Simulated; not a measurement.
# BFH₂O₂Si: a spread of methods and bases

How do the results and run time of BFH₂O₂Si respond when the settings are drawn wide?

The runs use an electronic-structure code, Gaussian basis; the settings change from run to run.

**1. The relaxed structure**

The structure was relaxed beforehand with PBE0-D4 in a triple-zeta def2 set.

7 atoms, charge 0, spin multiplicity 1.

Atoms are counted from 1 here; the program's logs count them from 0.

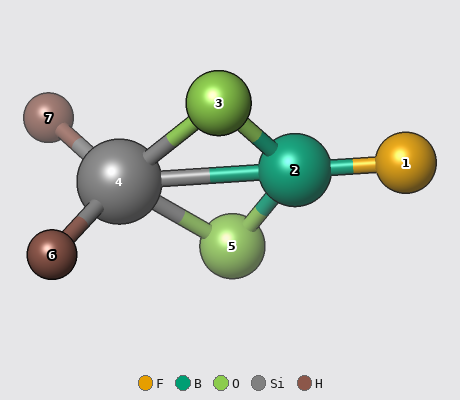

The structure; fluorine amber, boron teal, oxygen green, silicon grey, hydrogen brown; atoms are numbered from 1 in the order of the file.

**2. B2PLYP/x2c-TZVPPall**

This run has high accuracy.

in.yaml

```yaml
crystal:
  periodic: [false, false, false]
  atoms:
    - {symbol: F, position_ang: [0.056624, -1.593023, -1.912622]}
    - {symbol: B, position_ang: [0.031308, -0.756941, -0.906088]}
    - {symbol: O, position_ang: [0.072577, -1.093563, 0.441146]}
    - {symbol: Si, position_ang: [-0.008720, 0.567833, 0.688791]}
    - {symbol: O, position_ang: [-0.041452, 0.627780, -0.991541]}
    - {symbol: H, position_ang: [-1.252003, 1.026647, 1.338997]}
    - {symbol: H, position_ang: [1.202965, 1.153168, 1.295616]}
basis:
  gaussian: {orbitals: x2c-TZVPPall}
hamiltonian: {xc: {name: B2PLYP}}
accuracy: high
output: {forces: true}
```

Launch:

```console
> dft run in.yaml --threads 2 --pin off --events-out ev --progress --plain --max-ram 4352MiB
```

Output, shortened:

```text
Functional definition: B2PLYP
  name "B2PLYP"
  cite "Grimme, J. Chem. Phys. 124, 034108 (2006) doi:10.1063/1.2148954"
  cite "Becke, Phys. Rev. A 38, 3098 (1988) doi:10.1103/PhysRevA.38.3098"
  cite "Lee, Yang & Parr, Phys. Rev. B 37, 785 (1988) doi:10.1103/PhysRevB.37.785"
[...]
3324 factors; integrals over basis functions are off by at most 3.6e-9 eV
[...]
mean field -15412.71721175 eV, -566.4069104169 hartree, gradient 8.2e-8 eV, S^2 0.000000; 0 other end points of the search recorded, 0 dependent functions left out
9 core orbitals not correlated: weight in the atoms' cores, before any rotation towards them, 1.000 or more for the frozen orbitals, at most 0.000 for the correlated occupied ones
reference -15412.71723808 eV, -566.4069113846 hartree; 14, 14 occupied and 171, 171 virtual orbitals, 3324 factors
second order -29.88518328 eV of doubles, -0.00000000 eV of singles
[...]
Total energy: -15420.78623757 eV, -566.7034416463 hartree
Relativity: scalar
Atom 0 at     0.056624    -1.593023    -1.912622 Å, force     0.003661    -0.131876    -0.158809 eV/Å
Atom 1 at     0.031308    -0.756941    -0.906088 Å, force     0.004879    -0.118158    -0.142194 eV/Å
Atom 2 at     0.072577    -1.093563     0.441146 Å, force     0.008407    -0.126707     0.148141 eV/Å
Atom 3 at    -0.008720     0.567833     0.688791 Å, force    -0.009152     0.322381     0.388043 eV/Å
Atom 4 at    -0.041452     0.627780    -0.991541 Å, force    -0.011155     0.168604    -0.097657 eV/Å
Atom 5 at    -1.252003     1.026647     1.338997 Å, force     0.167039    -0.048642    -0.071735 eV/Å
Atom 6 at     1.202965     1.153168     1.295616 Å, force    -0.163679    -0.065602    -0.065789 eV/Å
Dipole moment:    -0.010016     0.328358     0.395308 e Å
```

It took 41 s on 2 threads of Arm Neoverse V2, shared host; peak memory 1 GiB.

Largest force 0.505 eV/Å, dipole 2.47 D.

**3. revPBE0/def2-TZVPP**

Edit in.yaml of step 2 so:

```diff
@@ -11,5 +11,3 @@
 basis:
-  gaussian: {orbitals: x2c-TZVPPall}
-hamiltonian: {xc: {name: B2PLYP}}
-accuracy: high
-output: {forces: true}
+  gaussian: {orbitals: def2-TZVPP}
+hamiltonian: {xc: {name: revPBE0}}
```

Launched as before.

Output, shortened:

```text
Functional definition: revPBE0
  name "revPBE0"
  cite "Zhang & Yang, Phys. Rev. Lett. 80, 890 (1998) doi:10.1103/PhysRevLett.80.890"
  cite "Adamo & Barone, J. Chem. Phys. 110, 6158 (1999) doi:10.1063/1.478522"
  cite "Perdew, Burke & Ernzerhof, Phys. Rev. Lett. 77, 3865 (1996) doi:10.1103/PhysRevLett.77.3865"
[...]
1036 factors; their error is unknown
[...]
mean field -15401.18718074 eV, -565.9831895927 hartree, gradient 7.8e-5 eV, S^2 0.000000; 0 other end points of the search recorded, 0 dependent functions left out
reference -15401.18721921 eV, -565.9831910064 hartree; 23, 23 occupied and 171, 171 virtual orbitals, 1036 factors
Total energy: -15401.18721921 eV, -565.9831910064 hartree
```

Run time: 2.5 s. Hardware: 2 threads of Arm Neoverse V2, shared host; peak memory 0.4 GiB.

**4. HSE06/def2-TZVPD**

Edit in.yaml of step 3 so:

```diff
@@ -11,3 +11,4 @@
 basis:
-  gaussian: {orbitals: def2-TZVPP}
-hamiltonian: {xc: {name: revPBE0}}
+  gaussian: {orbitals: def2-TZVPD}
+hamiltonian: {xc: {name: HSE06}}
+output: {forces: true}
```

The command is unchanged.

Output, shortened:

```text
Functional definition: HSE06
  name "HSE06"
  cite "Heyd, Scuseria & Ernzerhof, J. Chem. Phys. 118, 8207 (2003) doi:10.1063/1.1564060"
  cite "Krukau, Vydrov, Izmaylov & Scuseria, J. Chem. Phys. 125, 224106 (2006) doi:10.1063/1.2404663"
  cite "Heyd & Scuseria, J. Chem. Phys. 120, 7274 (2004) doi:10.1063/1.1668634"
  cite "Ernzerhof & Perdew, J. Chem. Phys. 109, 3313 (1998) doi:10.1063/1.476928"
  cite "Perdew, Burke & Ernzerhof, Phys. Rev. Lett. 77, 3865 (1996) doi:10.1103/PhysRevLett.77.3865"
  parent pbe
[...]
  # The whole range is PBE's own exchange, as in plane waves. The composition of these papers is wPBEh.
[...]
1128 factors; their error is unknown
114 factors; integrals over basis functions are off by at most 7.3e-7 eV
[...]
mean field -15394.90133348 eV, -565.7521889663 hartree, gradient 4.1e-5 eV, S^2 0.000000; 0 other end points of the search recorded, 0 dependent functions left out
[...]
reference -15394.90139103 eV, -565.7521910815 hartree; 23, 23 occupied and 195, 195 virtual orbitals, 1128 factors
Total energy: -15394.90139103 eV, -565.7521910815 hartree
Atom 0 at     0.056624    -1.593023    -1.912622 Å, force     0.000010    -0.011124    -0.013439 eV/Å
Atom 1 at     0.031308    -0.756941    -0.906088 Å, force     0.001674    -0.011748    -0.014089 eV/Å
Atom 2 at     0.072577    -1.093563     0.441146 Å, force    -0.000173    -0.010683     0.001370 eV/Å
Atom 3 at    -0.008720     0.567833     0.688791 Å, force    -0.000269     0.028769     0.034565 eV/Å
Atom 4 at    -0.041452     0.627780    -0.991541 Å, force    -0.001097     0.003268    -0.010248 eV/Å
Atom 5 at    -1.252003     1.026647     1.338997 Å, force    -0.004046     0.000513     0.000941 eV/Å
Atom 6 at     1.202965     1.153168     1.295616 Å, force     0.003901     0.001005     0.000900 eV/Å
Dipole moment:    -0.009972     0.326949     0.393612 e Å
```

It took 5.5 s on 2 threads of Arm Neoverse V2, shared host; peak memory 0.56 GiB.

Largest force 0.045 eV/Å, dipole 2.46 D.

**5. PBE0/ANO-RCC-VTZP**

Options: unrestricted orbitals.

Edit in.yaml of step 4 so:

```diff
@@ -11,4 +11,4 @@
 basis:
-  gaussian: {orbitals: def2-TZVPD}
-hamiltonian: {xc: {name: HSE06}}
-output: {forces: true}
+  gaussian: {orbitals: ANO-RCC-VTZP}
+magnetization: {spin_polarized: true, initial_magnetization: 0}
+hamiltonian: {xc: {name: PBE0}}
```

The command is unchanged.

Output:

```text
Functional definition: PBE0
  name "PBE0"
  cite "Adamo & Barone, J. Chem. Phys. 110, 6158 (1999) doi:10.1063/1.478522"
  cite "Perdew, Burke & Ernzerhof, Phys. Rev. Lett. 77, 3865 (1996) doi:10.1103/PhysRevLett.77.3865"
  parent pbe
  parameter a = 0.25
  parameter kappa = 0.804
  parameter beta = 0.06672455060314922
  exchange = (1 - a)*pbe_x(kappa = kappa, mu = beta*pi^2/3) + a*exact_x
  correlation = pbe_c(beta = beta)
1382 factors; their error is unknown
mean field evaluation 1: about -15410.8435 eV, gradient 4.7e1 eV
mean field evaluation 2: about -15401.5557 eV, gradient 6.9e1 eV
mean field evaluation 4: about -15417.5606 eV, gradient 3.2e0 eV
mean field evaluation 8: about -15417.6883 eV, gradient 1.6e-2 eV
mean field -15417.68834194 eV, -566.5895960817 hartree, gradient 1.7e-5 eV, S^2 0.000000; 0 other end points of the search recorded, 0 dependent functions left out
reference -15417.68838524 eV, -566.5895976729 hartree; 23, 23 occupied and 159, 159 virtual orbitals, 1382 factors
Total energy: -15417.68838524 eV, -566.5895976729 hartree
Relativity: scalar
```

Run time: 8 s. Hardware: 2 threads of Arm Neoverse V2, shared host; peak memory 0.61 GiB.

⟨S²⟩ 0.000.

**6. wB97M-V/def2-TZVPP**

This run has charge +1, multiplicity 2, atoms shaken by 0.15 Å.

in.yaml

```yaml
crystal:
  periodic: [false, false, false]
  atoms:
    - {symbol: F, position_ang: [-0.010807, -1.640776, -1.961772]}
    - {symbol: B, position_ang: [-0.121673, -0.607401, -0.938177]}
    - {symbol: O, position_ang: [-0.129005, -0.948578, 0.378593]}
    - {symbol: Si, position_ang: [-0.076965, 0.466915, 0.772831]}
    - {symbol: O, position_ang: [0.132931, 0.790861, -1.111340]}
    - {symbol: H, position_ang: [-1.089042, 1.150872, 1.338824]}
    - {symbol: H, position_ang: [1.222603, 1.004134, 1.050422]}
basis:
  gaussian: {orbitals: def2-TZVPP}
total_charge: 1
magnetization: {spin_polarized: true, initial_magnetization: 1}
hamiltonian: {xc: {name: wB97M-V}}
```

Launched as before.

Output, shortened:

```text
Functional definition: wB97M-V
  name "wB97M-V"
  cite "Mardirossian & Head-Gordon, J. Chem. Phys. 144, 214110 (2016) doi:10.1063/1.4952647"
  cite "Becke, J. Chem. Phys. 107, 8554 (1997) doi:10.1063/1.475007"
  cite "Vydrov & Van Voorhis, J. Chem. Phys. 133, 244103 (2010) doi:10.1063/1.3521275"
  # Of w^i u^j: cxij and so on, Table III.
[...]
  gx(w, u) = 1 - cx + cx01*u + cx10*w
  gss(w, u) = css00 + css04*u^4 + css10*w + css20*w^2 + css43*w^4*u^3
  gos(w, u) = cos00 + cos10*w + (cos20 + cos21*u)*w^2 + (cos60 + cos61*u)*w^6
[...]
      + integral(e_c_pw_mod_opposite_spin*gos(b97_w_opposite, b97_u_opposite)) + vv10(b, c)
1036 factors; their error is unknown
221 factors; integrals over basis functions are off by at most 7.8e-6 eV
[...]
mean field -15390.25098916 eV, -565.5812919647 hartree, gradient 2.3e-5 eV, S^2 0.755104; 4 other end points of the search recorded, 0 dependent functions left out
reference -15390.25103520 eV, -565.5812936568 hartree; 23, 22 occupied and 171, 172 virtual orbitals, 1036 factors
Total energy: -15390.25103520 eV, -565.5812936568 hartree
```

It took 49 s on 2 threads of Arm Neoverse V2, shared host; peak memory 0.95 GiB.

⟨S²⟩ 0.755.

**7. CCSD(T)/def2-TZVP**

Set apart from the defaults: charge -1, multiplicity 2, a grid of angular degree 23.

in.yaml

```yaml
crystal:
  periodic: [false, false, false]
  atoms:
    - {symbol: F, position_ang: [0.056624, -1.593023, -1.912622]}
    - {symbol: B, position_ang: [0.031308, -0.756941, -0.906088]}
    - {symbol: O, position_ang: [0.072577, -1.093563, 0.441146]}
    - {symbol: Si, position_ang: [-0.008720, 0.567833, 0.688791]}
    - {symbol: O, position_ang: [-0.041452, 0.627780, -0.991541]}
    - {symbol: H, position_ang: [-1.252003, 1.026647, 1.338997]}
    - {symbol: H, position_ang: [1.202965, 1.153168, 1.295616]}
basis:
  gaussian: {orbitals: def2-TZVP, final_grid: {core_spheres: 8, valence_spheres: 7, degree: 23}}
total_charge: -1
magnetization: {spin_polarized: true, initial_magnetization: 1}
hamiltonian: {xc: {name: HF}}
correlation: {method: ccsd_t}
```

Same command.

Output, shortened:

```text
Functional definition: HF
  name "HF"
  cite "Fock, Z. Phys. 61, 126 (1930) doi:10.1007/BF01340294"
  parent pbe
[...]
1137 factors; integrals over basis functions are off by at most 1.1e-3 eV
[...]
mean field -15353.62340290 eV, -564.2352529970 hartree, gradient 5.4e-6 eV, S^2 0.759392; 6 other end points of the search recorded, 0 dependent functions left out
determinant -15353.62340290 eV, -564.2352529970 hartree, with singles and doubles -15379.31144871 eV, -565.1792712683 hartree
determinant -15352.79394742 eV, -564.2047710702 hartree, with singles and doubles -15378.58311238 eV, -565.1525054018 hartree
determinant -15351.49816959 eV, -564.1571521133 hartree, with singles and doubles -15377.12632753 eV, -565.0989695463 hartree
9 core orbitals not correlated: weight in the atoms' cores, before any rotation towards them, 1.000 or more for the frozen orbitals, at most 0.000 for the correlated occupied ones
reference -15353.62340290 eV, -564.2352529970 hartree; 15, 14 occupied and 149, 150 virtual orbitals, 1137 factors
second order -25.24662038 eV of doubles, -0.00000000 eV of singles
cycle   1  -25.58774573 eV  change    -2.3e0 eV  update   2.7e-2
[...]
cycle   8  -25.64310979 eV  change   -8.0e-6 eV  update   1.8e-5
perturbative correction -0.94816703 eV, -0.0348444956 hartree
Total energy: -15380.21467972 eV, -565.2124643958 hartree
```

Wall time 7 min (2 threads of Arm Neoverse V2, shared host); peak memory 2.4 GiB.

⟨S²⟩ 0.759, T1 0.015.

**8. HSE06/cc-pVDZ**

Options: atoms shaken by 0.15 Å, a grid of angular degree 23, D3(BJ) dispersion.

in.yaml

```yaml
crystal:
  periodic: [false, false, false]
  atoms:
    - {symbol: F, position_ang: [0.090446, -1.782154, -1.947967]}
    - {symbol: B, position_ang: [0.059256, -0.983922, -0.955499]}
    - {symbol: O, position_ang: [0.038213, -0.948551, 0.362973]}
    - {symbol: Si, position_ang: [0.055140, 0.702951, 0.504630]}
    - {symbol: O, position_ang: [0.026290, 0.634497, -0.915637]}
    - {symbol: H, position_ang: [-1.501140, 0.997690, 1.473961]}
    - {symbol: H, position_ang: [1.419816, 1.475722, 1.435963]}
basis:
  gaussian: {orbitals: cc-pVDZ, final_grid: {core_spheres: 8, valence_spheres: 7, degree: 23}}
hamiltonian: {xc: {name: HSE06}, dispersion: d3bj}
output: {forces: true}
```

The command is unchanged.

Output, shortened:

```text
Functional definition: HSE06
  name "HSE06"
  cite "Heyd, Scuseria & Ernzerhof, J. Chem. Phys. 118, 8207 (2003) doi:10.1063/1.1564060"
  cite "Krukau, Vydrov, Izmaylov & Scuseria, J. Chem. Phys. 125, 224106 (2006) doi:10.1063/1.2404663"
  cite "Heyd & Scuseria, J. Chem. Phys. 120, 7274 (2004) doi:10.1063/1.1668634"
  cite "Ernzerhof & Perdew, J. Chem. Phys. 109, 3313 (1998) doi:10.1063/1.476928"
  cite "Perdew, Burke & Ernzerhof, Phys. Rev. Lett. 77, 3865 (1996) doi:10.1103/PhysRevLett.77.3865"
  parent pbe
[...]
  # The whole range is PBE's own exchange, as in plane waves. The composition of these papers is wPBEh.
[...]
784 factors; integrals over basis functions are off by at most 1.1e-3 eV
77 factors; integrals over basis functions are off by at most 4.5e-7 eV
[...]
mean field -15386.65989703 eV, -565.4493217632 hartree, gradient 5.8e-5 eV, S^2 0.000000; 0 other end points of the search recorded, 0 dependent functions left out
[...]
reference -15386.65992625 eV, -565.4493228372 hartree; 23, 23 occupied and 61, 61 virtual orbitals, 784 factors
Total energy: -15386.74695568 eV, -565.4525211094 hartree
Atom 0 at     0.090446    -1.782154    -1.947967 Å, force    -0.013591    -0.675343    -0.828534 eV/Å
Atom 1 at     0.059256    -0.983922    -0.955499 Å, force    -0.140213     5.194120     1.843433 eV/Å
Atom 2 at     0.038213    -0.948551     0.362973 Å, force     0.493676    -6.767358     3.170440 eV/Å
Atom 3 at     0.055140     0.702951     0.504630 Å, force    -0.760107     3.469577    16.396053 eV/Å
Atom 4 at     0.026290     0.634497    -0.915637 Å, force    -0.009932     0.320355   -17.294100 eV/Å
Atom 5 at    -1.501140     0.997690     1.473961 Å, force     2.572432    -0.191372    -1.623817 eV/Å
Atom 6 at     1.419816     1.475722     1.435963 Å, force    -2.142265    -1.349979    -1.663475 eV/Å
Dipole moment:     0.092832    -0.075773    -0.076080 e Å
```

It took 1.1 s on 2 threads of Arm Neoverse V2, shared host.

Largest force 17.297 eV/Å, dipole 0.68 D.

**9. B2PLYP/ANO-RCC-VTZP**

This run has atoms shaken by 0.03 Å, the search for lower states set to off.

in.yaml

```yaml
crystal:
  periodic: [false, false, false]
  atoms:
    - {symbol: F, position_ang: [0.073777, -1.595168, -1.875294]}
    - {symbol: B, position_ang: [0.031045, -0.706225, -0.920499]}
    - {symbol: O, position_ang: [0.113009, -1.094719, 0.417567]}
    - {symbol: Si, position_ang: [0.064796, 0.581921, 0.697251]}
    - {symbol: O, position_ang: [-0.040688, 0.606635, -1.016955]}
    - {symbol: H, position_ang: [-1.236413, 1.035986, 1.313326]}
    - {symbol: H, position_ang: [1.283096, 1.170183, 1.290289]}
basis:
  gaussian: {orbitals: ANO-RCC-VTZP}
hamiltonian: {xc: {name: B2PLYP}}
scf: {lower_state_search: off}
output: {forces: true}
```

Launched as before.

Output, shortened:

```text
Functional definition: B2PLYP
  name "B2PLYP"
  cite "Grimme, J. Chem. Phys. 124, 034108 (2006) doi:10.1063/1.2148954"
  cite "Becke, Phys. Rev. A 38, 3098 (1988) doi:10.1103/PhysRevA.38.3098"
  cite "Lee, Yang & Parr, Phys. Rev. B 37, 785 (1988) doi:10.1103/PhysRevB.37.785"
[...]
1093 factors; integrals over basis functions are off by at most 1.2e-3 eV
[...]
mean field -15412.90343959 eV, -566.4137541639 hartree, gradient 4.9e-6 eV, S^2 0.000000; 0 other end points of the search recorded, 0 dependent functions left out
9 core orbitals not correlated: weight in the atoms' cores, before any rotation towards them, 1.000 or more for the frozen orbitals, at most 0.000 for the correlated occupied ones
reference -15412.90361722 eV, -566.4137606917 hartree; 14, 14 occupied and 159, 159 virtual orbitals, 1093 factors
second order -30.02922818 eV of doubles, -0.00000000 eV of singles
[...]
Total energy: -15421.01150883 eV, -566.7117202126 hartree
Relativity: scalar
Atom 0 at     0.073777    -1.595168    -1.875294 Å, force    -0.101030    -0.231367    -0.740994 eV/Å
Atom 1 at     0.031045    -0.706225    -0.920499 Å, force     0.309183    -2.887296     0.175379 eV/Å
Atom 2 at     0.113009    -1.094719     0.417567 Å, force     0.087705     0.682089     0.604758 eV/Å
Atom 3 at     0.064796     0.581921     0.697251 Å, force    -0.895600    -0.188670     0.129750 eV/Å
Atom 4 at    -0.040688     0.606635    -1.016955 Å, force     0.024172     2.782806     0.157610 eV/Å
Atom 5 at    -1.236413     1.035986     1.313326 Å, force     0.763621    -0.106600    -0.178807 eV/Å
Atom 6 at     1.283096     1.170183     1.290289 Å, force    -0.188051    -0.050963    -0.147697 eV/Å
Dipole moment:     0.027690     0.448278     0.448520 e Å
Checks for a lower state left out: starts, cluster_reference, orbital_swaps, neighbouring_geometries, increment
```

Run time: 27 s. Hardware: 2 threads of Arm Neoverse V2, shared host; peak memory 0.63 GiB.

Largest force 2.909 eV/Å, dipole 3.05 D.

**10. B3LYP/aug-cc-pVTZ**

This run has D3(BJ) dispersion, high accuracy.

in.yaml

```yaml
crystal:
  periodic: [false, false, false]
  atoms:
    - {symbol: F, position_ang: [0.056624, -1.593023, -1.912622]}
    - {symbol: B, position_ang: [0.031308, -0.756941, -0.906088]}
    - {symbol: O, position_ang: [0.072577, -1.093563, 0.441146]}
    - {symbol: Si, position_ang: [-0.008720, 0.567833, 0.688791]}
    - {symbol: O, position_ang: [-0.041452, 0.627780, -0.991541]}
    - {symbol: H, position_ang: [-1.252003, 1.026647, 1.338997]}
    - {symbol: H, position_ang: [1.202965, 1.153168, 1.295616]}
basis:
  gaussian: {orbitals: aug-cc-pVTZ}
hamiltonian: {xc: {name: B3LYP}, dispersion: d3bj}
accuracy: high
```

The command is unchanged.

Output, shortened:

```text
Functional definition: B3LYP
  name "B3LYP"
  cite "Stephens, Devlin, Chabalowski & Frisch, J. Phys. Chem. 98, 11623 (1994) doi:10.1021/j100096a001"
  cite "Becke, Phys. Rev. A 38, 3098 (1988) doi:10.1103/PhysRevA.38.3098"
  cite "Lee, Yang & Parr, Phys. Rev. B 37, 785 (1988) doi:10.1103/PhysRevB.37.785"
  cite "Vosko, Wilk & Nusair, Can. J. Phys. 58, 1200 (1980) doi:10.1139/p80-159"
[...]
4277 factors; integrals over basis functions are off by at most 3.7e-9 eV
[...]
mean field -15406.93653323 eV, -566.1944743994 hartree, gradient 1.4e-8 eV, S^2 0.000000; 0 other end points of the search recorded, 0 dependent functions left out
reference -15406.93657963 eV, -566.1944761048 hartree; 23, 23 occupied and 257, 257 virtual orbitals, 4277 factors
Total energy: -15407.15803336 eV, -566.2026143792 hartree
```

It took 33 s on 2 threads of Arm Neoverse V2, shared host; peak memory 2.3 GiB.

**11. The runs in one table**

```
              level  charge  multiplicity  geometry  functions  energy (eV)   time
B2PLYP/x2c-TZVPPall       0             1   relaxed        194   -15420.786   41 s
 revPBE0/def2-TZVPP       0             1   relaxed        194   -15401.187  2.5 s
   HSE06/def2-TZVPD       0             1   relaxed        218   -15394.901  5.5 s
  PBE0/ANO-RCC-VTZP       0             1   relaxed        182   -15417.688    8 s
 wB97M-V/def2-TZVPP       1             2    shaken        194   -15390.251   49 s
  CCSD(T)/def2-TZVP      -1             2   relaxed        173   -15380.215  7 min
      HSE06/cc-pVDZ       0             1    shaken         84   -15386.747  1.1 s
B2PLYP/ANO-RCC-VTZP       0             1    shaken        182   -15421.012   27 s
  B3LYP/aug-cc-pVTZ       0             1   relaxed        280   -15407.158   33 s
```

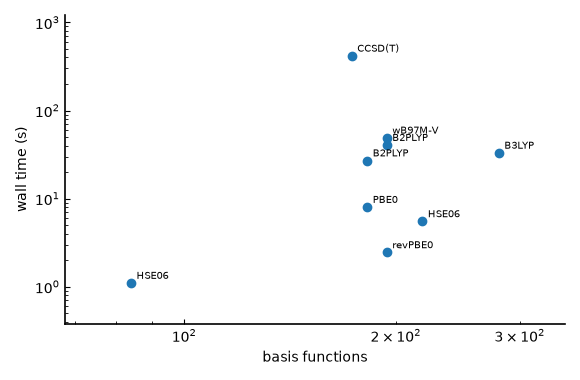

Wall time against the number of basis functions (shared host).

**12. Outcome**

```
                                         quantity                     value
                                             runs                         9
                                         quickest      HSE06/cc-pVDZ, 1.1 s
                                          slowest  CCSD(T)/def2-TZVP, 7 min
spread of total energies, same state and geometry                   25.9 eV
                  dipole, same state and geometry            2.46 to 2.47 D
```

CCSD(T)/def2-TZVP took 379 times as long as HSE06/cc-pVDZ. The jobs differ in tasks and options as well as level. Total energies at one charge and spin differ by 26 eV between levels, so only differences within one level mean anything. Some of these runs are scalar-relativistic and others not, which shifts the totals of all-electron atoms past neon by eV; core potentials, where a basis has them, take the core out of the total altogether. At the PBE0-D4/def2-TZVP geometry and in the same state, runs without warnings or point charges leave forces up to 0.50 eV/Å (B2PLYP/x2c-TZVPPall), against 17.3 eV/Å where the atoms were moved.
